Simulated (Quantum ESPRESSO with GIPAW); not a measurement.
# Strain and the 25Mg shielding in MgF2 (Sellaite)

GIPAW runs (PBEsol, plane-wave PAW from pslibrary 1.0.0 recipes, cutoffs 65 and 390 Ry, one 4×4×6 mesh for all shielding runs; Quantum ESPRESSO with GIPAW, a patched development version; no spin-orbit coupling, no macroscopic shape term) on MgF2 (Sellaite), space group P4_2/mnm before straining. The cell below is strained in the basal plane, with the c axis held, and the atoms are relaxed in pw.x at each strain, zero included.

```
CELL_PARAMETERS angstrom
4.62500 0.00000 0.00000
0.00000 4.62500 0.00000
0.00000 0.00000 3.05200
ATOMIC_POSITIONS crystal
Mg 0.50000 0.50000 0.50000
Mg 0.00000 0.00000 0.00000
F 0.80300 0.19700 0.50000
F 0.69700 0.69700 0.00000
F 0.19700 0.80300 0.50000
F 0.30300 0.30300 0.00000
```

The cell is an entry of the Crystallography Open Database.

The bonds are those of Mg (atom 1; MgF6). One row is withheld.

```tsv
strain (%)	mean bond (Å)	σ_iso Mg (ppm)	σ_iso F (ppm)	span Mg (ppm)
-2	1.9679	553.22	344.60	14.9
-1.5	1.9739	?	?	?
-1	1.9800	555.65	346.49	14.7
0	1.9921	558.00	348.30	14.5
+0.5	1.9982	559.16	349.17	14.3
+1	2.0042	560.28	350.02	14.2
+2	2.0161	562.41	351.64	14.2
```

**Task.** Fit σ_iso of Mg against strain, judge whether a straight line is enough, and predict the withheld row at -1.5 %.

1. With n = 6: Σx = 0.500, Σy = 3348.72, Σx² = 10.2500, Σxy = 302.590.

2. Slope b = (nΣxy − ΣxΣy)/(nΣx² − (Σx)²) = 2.30 ppm per %, intercept a = (Σy − bΣx)/n = 557.93 ppm.

3. Residuals (run less line), in the order of the table: -0.10, +0.03, +0.07, +0.08, +0.05, -0.13 ppm. They bend in one sense; the largest is 1.4 % of the range of σ, so a line serves for most purposes and a parabola takes up the rest: σ = 558.01 + 2.301 x − 0.049 x², with residuals of 0.02 ppm or less.

4. At -1.5 % (inside the fitted range) the line gives 554.47 ppm and the parabola 554.45 ppm.

5. The run gives:

```tsv
strain (%)	mean bond (Å)	σ_iso Mg (ppm)	σ_iso F (ppm)	span Mg (ppm)
-1.5	1.9739	554.44	345.56	14.8
```

Prediction less run: the line misses by +0.03 ppm, the parabola by +0.01 ppm. By the parabola, a strain of +1 % changes σ of Mg by +2.25 ppm and one of −1 % by -2.35 ppm; the mean slope is +2.30 ppm per %, or 1.9 ppm for 0.01 Å of mean bond length. The shift moves the opposite way, scaled by the slope of a reference line. Over the table σ of F goes from 344.60 to 351.64 ppm. Zero strain is the database's lattice with relaxed atoms, not this functional's rest cell, and neither cutoff nor mesh was tested for the slopes. The omitted shape term, common to all sites, changes with strain too. This build of gipaw.x prints that it is not audited and that its numbers are no references by themselves. The relaxations ran on cheaper settings and stop at small residual forces, which adds noise that small residuals can't be told from. 25Mg is quadrupolar, so a real line also moves with the field gradient, which is not computed here.

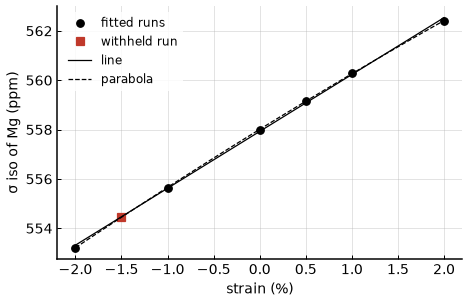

σ_iso of Mg against strain.

Measured cost of this study's runs, whether or not they are used above (PBEsol, MgF2, 6 atoms), all on 4 MPI ranks of Arm Neoverse V2, shared host:

| program | run | k-mesh | cutoff | runs | wall time |
| --- | --- | --- | --- | --- | --- |
| Quantum ESPRESSO's pw.x | SCF | 4×4×6 | 65 Ry | 8 | 9.6 to 11 s each |
| Quantum ESPRESSO's pw.x | relaxation of atoms | 4×4×5 | 55 Ry | 1 | 7.5 s |
| Quantum ESPRESSO's gipaw.x | NMR shieldings | 4×4×6 | 65 Ry | 7 | 3.4 to 3.6 min each |
| Quantum ESPRESSO's pw.x | relaxation of atoms | 4×4×6 | 55 Ry | 6 | 8.3 to 22 s each |

Each time is that of one step. Some steps read the files of earlier runs, which need not all be listed here.

[Banner, clock, file and message-heading lines were taken out of the pw.x and gipaw.x logs.]

[Logs are printed without paths, hosts, clocks, repeated set-up lines and the standing remarks that a program may print on its own settings, such as how far it seeks lower states.]

[Hosts, paths, dates, database ids (printed as entryN), source tags and the programs' standing remarks are cut or masked in the printed files.]

[This study's Quantum ESPRESSO runs used a patched development version (8.0dev).]
